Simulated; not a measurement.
# What other settings do to the phonons of LiAl3 (Pm-3m)

Wanted: the effect of changed and faulty phonon settings on LiAl3 (Pm-3m).

Program: an electronic-structure code. Level of theory: DFT PBEsol, scalar-relativistic, plane waves, PAW; PAW set soft_1. Results are calculated unless marked as measured.

## Step 1: The starting structure

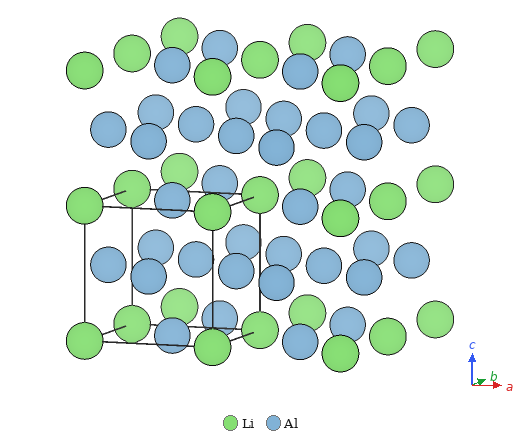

Start, viewed slightly off an axis; lithium green, aluminium light blue. 2×2×2 cells are drawn. Some periodic images of atoms are drawn too.

## Step 2: Modes at Γ

The cell comes from relaxations at this level that are not shown. The zone centre comes first: it holds the modes that light can see, as far as symmetry allows. No field response is asked, since the mesh shows no gap.

input.yaml reads:

```yaml
crystal:
  lattice:
    - [4.0002490063, 0.0, 0.0]
    - [0.0, 4.0002490063, 0.0]
    - [0.0, 0.0, 4.0002490063]
  atoms:
    - { symbol: Li, position: [0.0, 0.0, 0.0] }
    - { symbol: Al, position: [0.5, 0.5, 0.0] }
    - { symbol: Al, position: [0.5, 0.0, 0.5] }
    - { symbol: Al, position: [0.0, 0.5, 0.5] }
kpoints:
  mp_grid: { grid: [12, 12, 12] }
hamiltonian:
  xc: pbesol
  pseudopotentials: { kind: paw, paw: { folder: soft_1 }, xc_functional: pbe }
scf:
  occupations: { method: methfessel_paxton, width: 0.2 }
output:
  eigenvalues: true
phonons:
  method: dfpt
```

The run is started by

```bash
$ dft run input.yaml --threads 4 --pin off --max-ram 10240MiB --backend cpu --events-out ev --progress --plain --runs-dir out
```

Numbers of over 12 decimals in the logs are rounded to 6 here.

The program printed:

```text
zone centre: on kpoints.mp_grid the ground state, and the responses unless they are solved on pairs of k-points, stand on 343 of the mesh's 1728 k-points, reduced under 8 symmetry operations, with k and −k counted as one. Each operation leaves every solved displacement unchanged or reverses it
Engine: dft, aarch64-unknown-linux-gnu
Pseudopotentials: kind: paw
Pseudopotential: Li, paw, valence charge 3, recommended cutoff 420 eV (normal), soft_1/Li.paw
Pseudopotential: Al, paw, valence charge 3, recommended cutoff 420 eV (normal), soft_1/Al.paw
Functional definition: PBEsol
  exchange = pbesol_x
  correlation = pbesol_c
Crystal: 4 atoms, lattice volume = 64.012 Å³
Basis set: ecut = 420 eV, 1237 PW (Γ), exchange–correlation on 54×54×54 points (8 copies of the dense FFT grid, shifted against one another)
Bands: 10, of which v1, the nominal top of the filled ones, is band 6 counted from 1 (5 counted from 0)
Symmetry: 48 space group operations
k-points: 343 of 1728 (irreducible under 8 space group operations)
Non-local potential: Li, projectors of the file, l = 0: 3, l = 1: 2, l = 2: 1
Non-local potential: Al, projectors of the file, l = 0: 2, l = 1: 2, l = 2: 1
PAW form: soft (Blöchl's): semilocal exchange-correlation on the pseudo side does not see the compensation charge
PAW frozen core: Al, regenerated for the run's functional, and the local potential with it (the file was generated under x = pbe(κ = 0.804, μ = 0.219515), c = pbe(β = 0.066725))
PAW one-centre angular grid: Li, 110 points (default); XC on 64 Gauss nodes
PAW one-centre angular grid: Al, 110 points (default); XC on 64 Gauss nodes
Initial density: superposition of atomic densities (chi_scale 0.1, normalization cell, long waves kept (reshape's long-wave potential 0.00 eV rms))
Initial wavefunctions: pseudopotential atomic-orbital guess
Functional: x = pbesol(κ = 0.804, μ = 0.123457), c = pbesol(β = 0.046)
SCF iter   1: F=—  HF=-1777.188951 eV  |F-HF|=—  |Δ(HF+E_count)|=         —  Δρ=2.06e-2  dr2=3.50e-1  ethr=3.10e-3  ⟨swp⟩=5.4  Hψ=24634  notcnv=0
preconditioner: auto → none  [metal: Δε(μ)=0.006 eV  Ē_g=6.679 eV  σ=0.200 eV  W_gap=0.03  n_scr=6 (ndim 8)  ℏωp=14.7 eV  f_vac=0.000  D(μ)=1.63/eV (n_scr^D=6)  sad-step TF]
SCF iter   2: F=—  HF=-1777.078745 eV  |F-HF|=—  |Δ(HF+E_count)|=   1.10e-1  S|Δr|=    0.00e0  Δρ=1.35e-2  dr2=1.50e-1  ethr=2.92e-3  ⟨swp⟩=1.0  Hψ=6175  notcnv=0
SCF iter   3: F=—  HF=-1776.996207 eV  |F-HF|=—  |Δ(HF+E_count)|=   8.25e-2  S|Δr|=    0.00e0  Δρ=5.45e-4  dr2=2.37e-4  ethr=1.25e-3  ⟨swp⟩=2.3  Hψ=5213  notcnv=0  defer=3
SCF iter   4: F=—  HF=-1776.996315 eV  |F-HF|=—  |Δ(HF+E_count)|=   1.08e-4  S|Δr|=    0.00e0  Δρ=2.90e-4  dr2=1.62e-4  ethr=1.98e-6  ⟨swp⟩=2.0  Hψ=5519  notcnv=0  defer=3
SCF iter   5: F=—  HF=-1776.996256 eV  |F-HF|=—  |Δ(HF+E_count)|=   5.86e-5  S|Δr|=    0.00e0  Δρ=4.99e-5  dr2=1.02e-6  ethr=1.35e-6  ⟨swp⟩=2.2  Hψ=4998  notcnv=0  defer=3
SCF iter   6: F=—  HF=-1776.996258 eV  |F-HF|=—  |Δ(HF+E_count)|=   1.15e-6  S|Δr|=    0.00e0  Δρ=5.17e-6  dr2=3.82e-8  ethr=8.53e-9  ⟨swp⟩=2.5  Hψ=5489  notcnv=0  defer=10
SCF iter   7: F=—  HF=-1776.996258 eV  |F-HF|=—  |Δ(HF+E_count)|=   1.11e-8  S|Δr|=    0.00e0  Δρ=6.04e-7  dr2=3.99e-10  ethr=3.18e-10  ⟨swp⟩=2.5  Hψ=5460  notcnv=0  defer=10
SCF iter   8: F=-1776.996258 eV  HF=-1776.996258 eV  |F-HF|=1.14e-12  |Δ(HF+E_count)|=  1.55e-10  S|Δr|=    0.00e0  Δρ=5.37e-8  dr2=3.41e-12  ethr=1.00e-12  ⟨swp⟩=3.4  Hψ=14812  notcnv=0
SCF 1 converged in 8 iterations: F = -1776.996258 eV  dr2 = 3.41e-12
  greatest PAW one-centre occupation: 1.000 electrons in one spin orbital (limit 2), on the Li atom at site 0 (counted from 0), in its partial waves of l = 0
DFPT response loops at Γ: preconditioner auto → Kerker (q_TF=auto, 2.064 Å⁻¹) (partly filled bands, converged f_vac=0.000); β = 1.00, the filter's whole step (`scf.mixing.beta` (0.50) is not read by the response loops under this deck's `scf.mixing.preconditioner`; to damp them name `kerker` or `kerker_dos`, under which they read `scf.mixing.beta`, and type it under 1.00, their step now; both keys bind the ground state too); Broyden in place of MSR1
SCF converged after 8 iterations
Stability not checked: this state was not tested for a lower state beside it, because cold or Methfessel-Paxton smearing, or corrected tetrahedra, fill the levels in a way that the test cannot read (fill_not_monotonic; see scf.lower_state_search)
Free energy (F): -1776.996258 eV
Harris-Foulkes:  -1776.996258 eV  (|F-HF|=1.14e-12)
Internal energy: -1776.994847 eV  (E = F + TS)
E sigma→0 (E₀):  -1776.995905 eV
Entropy (-TS):   -0.001411 eV (-0.353 meV/atom)
Fermi energy:    6.537875 eV
--- Per-component energies (eV) ---
  E_band       = -53.090969
  E_kinetic    = 83.194820
  E_local      = -100.375796  (includes V_loc(G=0)·N_el)
  E_nonlocal   = 11.435364
  E_hartree    = 39.256497
  E_xc         = -120.460447
  E_vxc        = -98.751268  (∫ρ·V_xc dr)
  E_paw        = -1393.029709  (= ΣΔE_a)
  E_vpaw       = -27.107337  (= ΣTr[D̂ρ^β])
  E_aug_tail   = 0.000261  (compensation charges beyond the density's cutoff)
  E_ewald      = -297.073255
  E_core_change = 0.057417  (= ΣΔE_core)
  E_smearing   = -0.001411  (= −TS)
  E_closure    = 0.000000  (closes the sum)
  Σ components = -1776.996258   (vs F -1776.996258, Δ=0.00e0)
--- Band table (eV; the first three rows and the last of 343) ---
  k-point 0: bands = ["-38.9399", "-3.4573", "4.5639", "4.5639", "4.5639", "5.8385", "5.8385", "7.8053", "12.8795", "12.8795"]
  k-point 1: bands = ["-38.9398", "-3.3990", "3.7928", "4.6220", "4.6220", "5.9013", "6.5009", "8.0507", "11.7807", "11.7807"]
  k-point 2: bands = ["-38.9398", "-3.2253", "2.6682", "4.7960", "4.7960", "6.0892", "7.0781", "9.0038", "10.5641", "10.5641"]
  k-point 342: bands = ["-38.9389", "2.0357", "2.7055", "2.7055", "2.7055", "3.1636", "3.1636", "3.1636", "7.5290", "18.4302"]
--- Phonons (Γ-DFPT): 3 representative perturbations + reference, on 343 of 1728 k-points (Σ response iterations 9) ---
  k mesh reduced under 8 symmetry operations, with k and −k counted as one. Each operation leaves every solved displacement unchanged or reverses it
  ASR residual: 1.252e-5 → 0.000e0 eV/Å²; symmetrization residual: 7.036e-7 eV/Å²
  ASR residual per site (eV/Å²): 1.16e-5 1.25e-5 1.25e-5 1.25e-5
  Γ frequencies (cm⁻¹): 0.00 0.00 0.00 216.75 216.75 216.75 265.20 265.20 265.20 367.73 367.73 367.73
  non-analytic LO–TO correction: not included (Born effective charges unavailable; polar crystals: no LO–TO splitting at Γ)
```

Wall time 19 s (4 threads of Arm Neoverse V1, shared host); peak memory 0.97 GiB.

This step gave:

```
volume per atom                                         : 16.00 Å³
gap on the k-mesh                                       : 0 eV
sum-rule residual before enforcement                    : 1.25e-5 eV/Å²
point group                                             : m-3m
highest optical mode at the zone centre (no LO-TO term) : 367.7 cm⁻¹
lowest optical zone-centre mode                         : 216.8 cm⁻¹
```

Patterns of degenerate modes are one choice out of their space. The modes at Γ (shares of kinetic energy by element, %):

```tsv
mode	frequency (cm⁻¹)	symmetry	Li %	Al %
1	0.0	acoustic	8	92
2	0.0	acoustic	8	92
3	0.0	acoustic	8	92
4	216.8	T2u	0	100
5	216.8	T2u	0	100
6	216.8	T2u	0	100
7	265.2	T1u	11	89
8	265.2	T1u	11	89
9	265.2	T1u	11	89
10	367.7	T1u	81	19
11	367.7	T1u	81	19
12	367.7	T1u	81	19
```

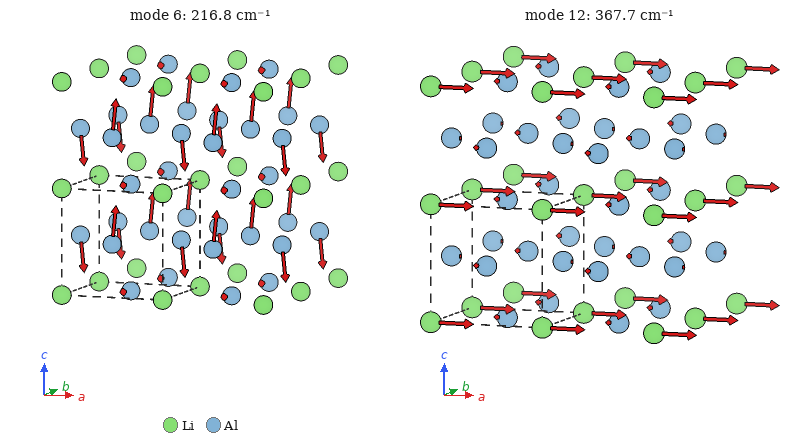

Displacement patterns of modes 6 and 12 at Γ; arrows are exaggerated. 2×2×2 cells are drawn. Some periodic images of atoms are drawn too.

Before it was imposed, the acoustic sum rule was missed by 1.3e-5 eV/Å². Small misses are needed for a sound result but don't prove that mesh and cutoff are converged. The lowest optical mode is real, 217 cm⁻¹.

## Step 3: The dispersion

Stability and thermal properties need the whole zone. Linear response on a 4×4×4 q mesh gives force constants as far as a supercell of that size would.

input.yaml, as its differences from that of step 2:

```diff
@@ -21 +21,8 @@
   method: dfpt
+  qmesh: [4, 4, 4]
+  temperatures: { t_max: 1000, t_step: 50 }
+  qpath:
+    path:
+      - [[0.0, 0.0, 0.0], [0.0, 0.5, 0.0], [0.5, 0.5, 0.0], [0.0, 0.0, 0.0], [0.5, 0.5, 0.5], [0.0, 0.5, 0.0]]
+      - [[0.5, 0.5, 0.5], [0.5, 0.5, 0.0]]
+    npoints: 10
```

The program printed:

```text
[...]
Crystal: 4 atoms, lattice volume = 64.012 Å³
Basis set: ecut = 420 eV, 1237 PW (Γ), exchange–correlation on 54×54×54 points (8 copies of the dense FFT grid, shifted against one another)
Bands: 10, of which v1, the nominal top of the filled ones, is band 6 counted from 1 (5 counted from 0)
Symmetry: 48 space group operations
k-points: 84 of 1728
[...]
SCF iter   1: F=—  HF=-1777.188957 eV  |F-HF|=—  |Δ(HF+E_count)|=         —  Δρ=2.06e-2  dr2=3.50e-1  ethr=3.10e-3  ⟨swp⟩=5.5  Hψ=6066  notcnv=0
[...]
SCF iter   8: F=-1776.996258 eV  HF=-1776.996258 eV  |F-HF|=1.14e-12  |Δ(HF+E_count)|=  1.33e-10  S|Δr|=    0.00e0  Δρ=4.93e-8  dr2=2.66e-12  ethr=1.00e-12  ⟨swp⟩=5.5  Hψ=3516  notcnv=0
SCF 1 converged in 8 iterations: F = -1776.996258 eV  dr2 = 2.66e-12
[...]
iter 1 solved again at ethr=4.09e-8 eV; its pass at ethr=3.10e-3 eV (dr2=4.91e-6 eV) is discarded
SCF iter   1: F=—  HF=-1776.996258 eV  |F-HF|=—  |Δ(HF+E_count)|=         —  Δρ=1.06e-7  dr2=1.27e-11  ethr=4.09e-8  ⟨swp⟩=2.8  Hψ=8610  notcnv=0
eigensolver tolerance schedule: the retry pair's looser diagonalisation over-reported the residual by 386589.05 of it (diagonalisation noise at an unbounded share of the residual, at the tolerance the schedule requests for it); recorded, not acted on — ethr = c·dr2/N_el stays at c = 1.0e-1
[...]
SCF iter   2: F=—  HF=-1776.996258 eV  |F-HF|=—  |Δ(HF+E_count)|=   7.20e-8  S|Δr|=    0.00e0  Δρ=5.65e-8  dr2=4.24e-12  ethr=1.00e-12  ⟨swp⟩=2.2  Hψ=3960  notcnv=0
SCF iter   3: F=-1776.996258 eV  HF=-1776.996258 eV  |F-HF|=2.27e-13  |Δ(HF+E_count)|=  1.59e-12  S|Δr|=    0.00e0  Δρ=2.90e-8  dr2=7.65e-13  ethr=1.00e-12  ⟨swp⟩=1.0  Hψ=2016  notcnv=0
SCF 2 converged in 3 iterations: F = -1776.996258 eV  dr2 = 7.65e-13
phonons: the bands overlap, so this run is a metal and interpolates without the dipole-dipole term. If the crystal is really an insulator or semiconductor, its LO-TO splitting is missing
NSCF: frozen V_eff on 84 k-points
[...]
DFPT response loops at q = (0, 0, 0) (fractional): preconditioner auto → Kerker (q_TF=auto, 2.064 Å⁻¹) (partly filled bands, converged f_vac=0.000); β = 1.00, the filter's whole step (`scf.mixing.beta` (0.50) is not read by the response loops under this deck's `scf.mixing.preconditioner`; to damp them name `kerker` or `kerker_dos`, under which they read `scf.mixing.beta`, and type it under 1.00, their step now; both keys bind the ground state too); Broyden in place of MSR1
[...]
SCF converged after 8 iterations
[...]
Free energy (F): -1776.996258 eV
[...]
Internal energy: -1776.994847 eV  (E = F + TS)
E sigma→0 (E₀):  -1776.995905 eV
Entropy (-TS):   -0.001411 eV (-0.353 meV/atom)
Fermi energy:    6.537875 eV
[...]
--- Band table (eV; the first three rows and the last of 84) ---
[...]
--- Phonons (Γ-DFPT): 3 representative perturbations + reference (Σ response iterations 9) ---
  ASR residual: 1.274e-5 → 0.000e0 eV/Å²; symmetrization residual: 4.377e-7 eV/Å²
  ASR residual per site (eV/Å²): 1.27e-5 1.10e-5 1.10e-5 1.10e-5
[...]
--- Phonons (arbitrary-q DFPT): 10 irreducible q on the 4×4×4 mesh ---
  q = [0.0000, 0.0000, 0.0000] (star 1, of the zone-centre solve; hermiticity 1.77e-7, symmetrization 5.72e-14): -0.00 -0.00 -0.00 216.75 216.75 216.75 265.20 265.20 265.20 367.73 367.73 367.73
  q = [0.0000, 0.0000, 0.2500] (star 6, 7 solved perturbations in 3612 linear systems a pass and spin channel, the states on 588 of 1728 k-point pairs; hermiticity 2.13e-7, symmetrization 3.50e-14): 84.91 84.91 137.66 209.35 209.35 210.76 255.64 265.99 265.99 353.34 361.25 361.25
[...]
q = [0.0000, 0.2500, -0.5000] (star 12, 12 solved perturbations on 588 of 1728 k-point pairs; hermiticity 2.14e-7, symmetrization 2.06e-14): 152.78 158.51 169.51 197.00 201.15 211.33 247.21 255.54 281.69 341.47 343.66 352.09
[...]
sum rule: each row above includes the acoustic sum rule's correction from the zone centre's row sums; it moved no ω² by more than (0.71 cm⁻¹)²
  mesh force constants: q→R imaginary residual 1.15e-18; ASR residual 1.274e-5 → 0.000e0 eV/Å²; symmetrization residual 7.105e-15 eV/Å²
  interpolated dispersion: 62 rows × 12 modes
  density of states and harmonic sums: on the 16×16×16 q-mesh, interpolated from the force constants of a 4×4×4 supercell (no non-analytic term)
  largest difference from the sums on the solved wave vectors: F 1.19e-2 eV, S 1.58e-5 and C_V 3.98e-6 eV/K
  zero-point energy: 0.178299 eV/cell   skipped modes (ω ≤ 0): 3   left out of the sums: 6.10e-5 of the cell's modes: C_V's classical limit lies that fraction below 3 k_B per atom; for a crystal, a wire or a layer, F and S can be off by more, and a phonons.interpolated_qmesh denser along its periods is the remedy for the sampling
```

Run time: 8.1 min. Hardware: 4 threads; peak memory 2.4 GiB; 32 min of CPU time.

This step gave:

```yaml
sum_rule_residual_before_enforcement: 1.27e-5 eV/Å²
lowest_frequency_on_the_path: 0 cm⁻¹
highest_frequency_on_the_path_or_at_a_solved_wavevector: 377.5 cm⁻¹
mean_frequency: 239.7 cm⁻¹
debye_temperature_second_moment: 469 K
logarithmic_mean_frequency: 225.5 cm⁻¹
lowest_mode_on_the_q_mesh_acoustic_modes_at_gamma_apart: 84.91 cm⁻¹
zero_point_energy_per_atom: 44.57 meV
heat_capacity_at_300_k: 22.18 J/(mol atoms K)
vibrational_entropy_at_300_k: 24.44 J/(mol atoms K)
```

Frequencies (cm⁻¹) solved at each irreducible wavevector; negative means imaginary. Frequencies by wavevector, by row:

```tsv
q in reciprocal lattice units	star	mode 1	mode 2	mode 3	mode 4	mode 10	mode 11	mode 12
0 0 0	1	0	0	0	216.8	367.7	367.7	367.7
0 0 0.25	6	84.9	84.9	137.7	209.3	353.3	361.2	361.2
0 0 -0.5	3	144.2	144.2	178.3	178.3	333.8	352.3	352.3
0 0.25 0.25	12	104.3	124.9	184.2	191.4	343	353.2	359.4
0 0.25 -0.5	12	152.8	158.5	169.5	197	341.5	343.7	352.1
0 -0.5 -0.5	3	146.1	169.1	177.8	177.8	328.9	349	349
0.25 0.25 0.25	8	124	124	180.4	215	327.8	363.1	363.1
0.25 0.25 -0.5	12	153.9	161.7	166.4	174.5	344	358.7	366.6
0.25 -0.5 -0.5	6	149.1	163.2	167.4	167.4	357.9	364.5	364.5
-0.5 -0.5 -0.5	1	151.6	151.6	151.6	164.8	377.5	377.5	377.5
```

Symmetry leaves 10 wavevectors to solve. The lowest mode among them, the acoustic zeros apart, lies at q = (0, 0, 0.25) and is real, 84.9 cm⁻¹.

## Step 4: Test: finite displacements in the unit cell alone

The change under test: finite displacements in the unit cell alone. Against the base run the input also has a cap on SCF iterations.

This step: DFT PBEsol, scalar-relativistic, plane waves, PAW.

input.yaml, the sections that differ from step 3:

```yaml
scf:
  occupations: { method: methfessel_paxton, width: 0.2 }
  max_iter: 100
phonons:
  method: fd
# crystal, kpoints, hamiltonian, output: as in step 3
```

The program printed:

```text
Error: invalid value for `phonons.supercell`: required by the finite-displacement method on a deck with neither qmesh nor qpoints — the diagonal repeat sets the real-space truncation of the force constants; set supercell: [n1, n2, n3], or qmesh: [n1, n2, n3] to solve the wavevectors of that mesh each in its own smallest supercell, or method: dfpt for the supercell-free response
```

It took 0.02 s on 4 threads; peak memory 0.031 GiB.

The program refused the input before any cycle.

The program's message: “Error: invalid value for `phonons.supercell`: required by the finite-displacement method on a deck with neither qmesh nor qpoints — the diagonal repeat sets the real-space truncation of the force cons …”

The fault put into the input: finite displacements without a supercell.

(Part 1 of 2 ends here.)

[Logs are printed without paths, hosts, clocks, repeated set-up lines and the standing remarks that a program may print on its own settings, such as how far it seeks lower states.]

[Hosts, paths, dates, database ids (printed as entryN), source tags and the programs' standing remarks are cut or masked in the printed files.]
